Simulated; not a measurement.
**Single-point calculation of CH$_{6}$CuPSe**

- system: CH$_{6}$CuPSe (Cu(PH3)(SeMe))
- method: RKS PBE0-D4/def2-TZVP

The geometry comes from this level: r2SCAN-D4/def2-SVP. Figures and captions count atoms from 1; the log counts them from 0 in places.

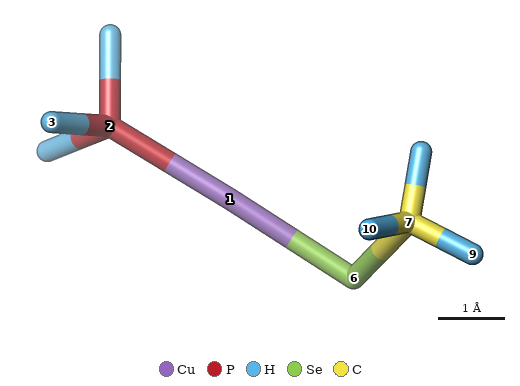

Fig. 1: The input geometry (stick view, seen at a tilt; atoms are numbered from 1 in the order of the input). Sticks mark near contacts. Bond lengths as drawn: Cu–P 2.16 Å, Cu–Se 2.24 Å, C–H 1.10 Å, C–Se 1.98 Å and H–P 1.42 Å.

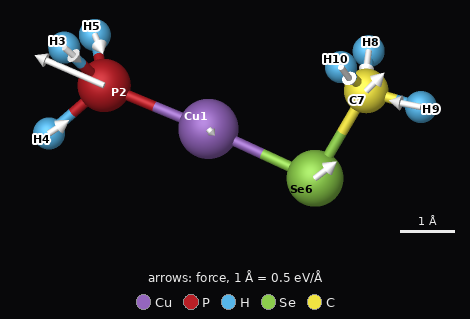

Fig. 2: Forces on the atoms as white arrows (ball-and-stick view, seen at a tilt; atoms are numbered from 1 in the order of the input). The largest act on P2 (0.73 eV/Å); H8, H10 (0.34 eV/Å); H9 (0.32 eV/Å); Se6 (0.28 eV/Å), among others. The geometry is not a stationary point of this energy.

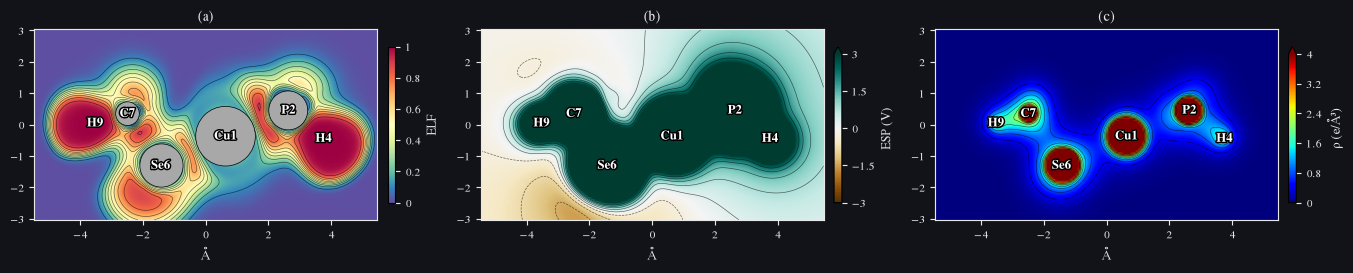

Fig. 3: (a) electron localisation function; (b) electrostatic potential; (c) total electron density on the plane of atoms Cu1, P2 and H4. Grey discs, where drawn, cover atomic cores. Cu–P (2.16 Å): ρ at the midpoint is about 0.66 e/Å³; the ELF peaks at about 0.90 between the atoms, as expected for localised, shared-pair bonding. Cu–Se (2.24 Å): ρ at the midpoint is about 0.66 e/Å³; the ELF peaks at about 0.75 in the valence shell of Se, 1.0 Å from its nucleus, and is about 0.60 at the midpoint.

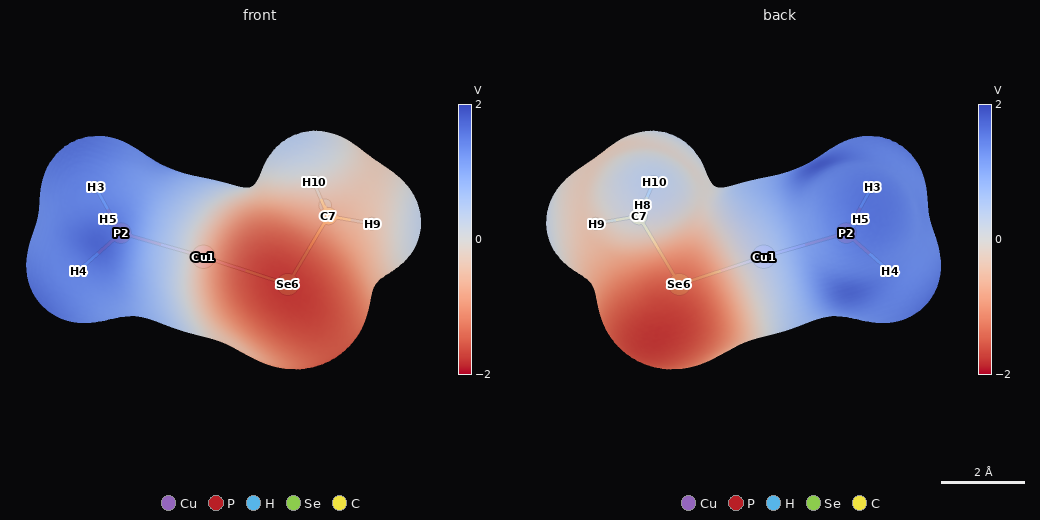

Fig. 4: The molecular electrostatic potential painted on the density surface at 0.002 e/bohr³, seen at a tilt and from behind; red is negative and blue positive.

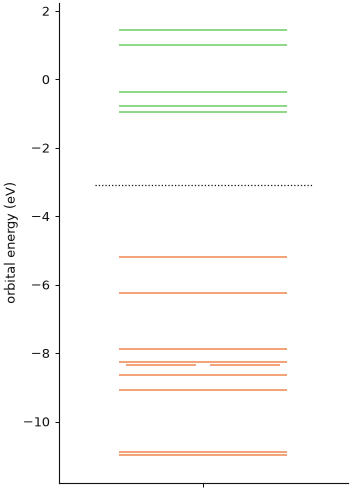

Fig. 5: Orbital energies near the frontier; the dotted line parts filled from empty levels, and levels within 0.02 eV of each other stand side by side. Highest filled −5.20 eV, lowest empty −0.94 eV, 4.26 eV apart.

The input that produced these results follows, with the program's output.

The input
```yaml
crystal:
  periodic: [false, false, false]
  atoms:
    - {symbol: Cu, position_ang: [0.308898, -0.782864, 0.202516]}
    - {symbol: P, position_ang: [0.320182, -0.826641, 2.363121]}
    - {symbol: H, position_ang: [1.033701, 0.154774, 3.107599]}
    - {symbol: H, position_ang: [0.857862, -1.970680, 3.014661]}
    - {symbol: H, position_ang: [-0.892057, -0.752408, 3.106266]}
    - {symbol: Se, position_ang: [0.335263, -0.816620, -2.041627]}
    - {symbol: C, position_ang: [-0.389520, 0.994947, -2.373978]}
    - {symbol: H, position_ang: [-1.399983, 1.102895, -1.956965]}
    - {symbol: H, position_ang: [-0.442800, 1.126868, -3.463975]}
    - {symbol: H, position_ang: [0.268465, 1.769728, -1.957626]}
basis:
  gaussian: {orbitals: def2-TZVP, initial_orbitals: start.molden}
hamiltonian: {xc: pbe0, dispersion: d4}
scf: {omitted_lower_state_checks: [starts]}
output: {forces: true, orbitals: {seedname: orbitals}}
```

Launched with:
```bash
dft run in.yaml --threads 4 --pin off --events-out ev --progress --plain --max-ram 3916MiB
```

The program's output
```
Functional definition: PBE0
  name "PBE0"
  cite "Adamo & Barone, J. Chem. Phys. 110, 6158 (1999) doi:10.1063/1.478522"
  cite "Perdew, Burke & Ernzerhof, Phys. Rev. Lett. 77, 3865 (1996) doi:10.1103/PhysRevLett.77.3865"
  parent pbe
  parameter a = 0.25
  parameter kappa = 0.804
  parameter beta = 0.06672455060314922
  exchange = (1 - a)*pbe_x(kappa = kappa, mu = beta*pi^2/3) + a*exact_x
  correlation = pbe_c(beta = beta)
these checks for a lower state are left out or cut short: starts
1680 factors; their error is unknown
mean field evaluation 1: about -120394.0592 eV, gradient 1.6e2 eV
mean field evaluation 2: about -120396.3785 eV, gradient 4.7e0 eV
mean field evaluation 4: about -120396.4868 eV, gradient 5.6e-4 eV
mean field evaluation 8: about -120396.9369 eV, gradient 1.6e-5 eV
mean field -120396.93689433 eV, -4424.5058228918 hartree, gradient 1.6e-5 eV, S^2 0.000000; 0 other end points of the search recorded, 0 dependent functions left out
the calculation of the forces begins
reference -120396.93693335 eV, -4424.5058243258 hartree; 45, 45 occupied and 152, 152 virtual orbitals, 1680 factors
Total energy: -120397.13604679 eV, -4424.5131416096 hartree
Atom 0 at     0.308898    -0.782864     0.202516 Å, force     0.012472    -0.033509    -0.081895 eV/Å
Atom 1 at     0.320182    -0.826641     2.363121 Å, force    -0.002102    -0.005525     0.727830 eV/Å
Atom 2 at     1.033701     0.154774     3.107599 Å, force    -0.105168    -0.160466    -0.171761 eV/Å
Atom 3 at     0.857862    -1.970680     3.014661 Å, force    -0.082506     0.178550    -0.135635 eV/Å
Atom 4 at    -0.892057    -0.752408     3.106266 Å, force     0.192921    -0.019695    -0.175144 eV/Å
Atom 5 at     0.335263    -0.816620    -2.041627 Å, force    -0.087954     0.220065    -0.140273 eV/Å
Atom 6 at    -0.389520     0.994947    -2.373978 Å, force    -0.087609     0.219126    -0.103335 eV/Å
Atom 7 at    -1.399983     1.102895    -1.956965 Å, force     0.315070    -0.068652    -0.116528 eV/Å
Atom 8 at    -0.442800     1.126868    -3.463975 Å, force     0.025957    -0.063761     0.312733 eV/Å
Atom 9 at     0.268465     1.769728    -1.957626 Å, force    -0.181080    -0.266134    -0.115991 eV/Å
Dipole moment:    -0.076666     0.177393     1.384883 e Å
Checks for a lower state left out: starts
```

Key numbers

- outcome: converged
- total energy: −120397.1360 eV
- mean-field energy: −120396.9369 eV
- dispersion energy: −0.1991 eV
- SCF solution under orbital rotations: stable
- HOMO: −5.20 eV
- LUMO: −0.94 eV
- largest force (length of the vector): 0.728 eV/Å
- dipole moment: 6.72 D
- hardware: 4 threads of Intel Xeon @ 2.50GHz, 31 GiB of memory available, shared host
- wall time: 5.5 s (CPU time 19 s)
- peak memory: 0.73 GiB
